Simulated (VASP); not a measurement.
## Fe: energy above the fitted minimum against volume, fitted and tested on a withheld row

The database entry behind the starting cell differs from later determinations by our own check (an axis about 0.7 % long against later determinations), so it need not match the best structure at ambient conditions.

System: Fe, 1 Fe in the cell, space group Im-3m. From the study “Fe: structure and properties in VASP”.

Method: Birch-Murnaghan fit, r2SCAN; plane waves and PAW (VASP 6.6.1). The k-sampling is coarse for a metal, so the Fermi level, moments, pressures and the shape of the cell carry errors. Only a few collinear orders were tried, on the cell as listed. All values are for a static lattice at zero temperature.

The table, with one value held back:

```
volume (Å³/atom)  energy above the fitted minimum (eV/atom)
          10.958                                    0.03358
          11.191                                    0.01482
          11.425                                    0.00400
          11.658                                    0.00000
          11.891                                    0.00228
          12.124                                    0.01003
          12.357                                          ?
```

**Question.** Fit the rows given and predict the energy above the fitted minimum at volume = 12.357 Å³/atom.

**Law.** Energy against volume follows the Birch–Murnaghan form, which is a polynomial in the Eulerian strain: third order, a cubic in t = (V/11.658)^(−2/3) − 1. In symbols, E = c0 + c1 t + c2 t² + c3 t³, with energy above the fitted minimum in eV/atom.

**Fit.** Least squares on 6 rows gives c0 = 2.7254e-5, c1 = 0.0531653, c2 = 17.2933 and c3 = 7.79331.

```
volume (Å³/atom)          t  computed       fit  computed − fit
          10.958   0.042146   0.03358  0.033569        0.000011
          11.191    0.02763   0.01482  0.014863       -0.000043
          11.425    0.01355   0.00400  0.003942        0.000058
          11.658          0   0.00000  0.000027       -0.000027
          11.891  -0.013106   0.00228  0.002283       -0.000003
          12.124  -0.025791   0.01003  0.010026        0.000004
```

The slope vanishes at t = -0.001539, so the minimum lies at V = 11.658 × (1 + t)^(−3/2) = 11.68 Å³/atom. There B = V d²E/dV² = (4/9)(1 + t)² (d²E/dt²) / V = 210 GPa.

**Prediction.** At volume = 12.357 Å³/atom, t = -0.038076, so the law predicts 0.022644 eV/atom. The computed value is 0.02253 eV/atom, 0.000114 below the prediction. The row lies beyond the fitted rows, so this is an extrapolation. The miss is 3.6 times the rms residual of the fit, 0.000032.

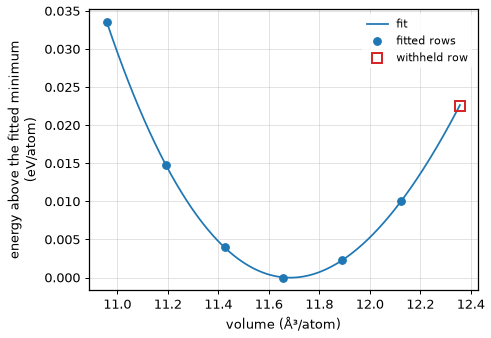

The rows, the fitted law and the withheld row.

Wall times in the study that this comes from, which may hold more runs than are used here (VASP, r2SCAN, spin-polarised, Fe, cutoff 400 eV), all on 4 MPI ranks of Intel Xeon 6975P-C (Granite Rapids), shared host:

| run | atoms | k-mesh | runs | wall time |
| --- | --- | --- | --- | --- |
| SCF | 1 | 11×11×11 | 10 | 6.2 to 8.8 s each |
| SCF | 2 | 11×11×11 | 2 | 49 to 59 s each |
| cell relaxation | 1 | 11×11×11 | 2 | 7.4 to 18 s each |
| SCF and bands | 1 | 11×11×11 | 1 | 14 s |
| SCF and DOS | 1 | 16×16×16 | 1 | 19 s |
| SCF and field gradients | 1 | 11×11×11 | 1 | 7.8 s |

[Lines on the potential files, build, host, timing and source positions are cut from VASP's logs without a mark.]

[Logs are printed without paths, hosts, clocks, repeated set-up lines and the standing remarks that a program may print on its own settings, such as how far it seeks lower states.]

[Hosts, paths, dates, database ids (printed as entryN), source tags and the programs' standing remarks are cut or masked in the printed files.]

[A measured line is paired with the nearest computed mode of its activity, which favours agreement.]

[In band tables of VASP the shares of atoms and orbitals are scaled to a sum of 1 inside the atoms' spheres.]
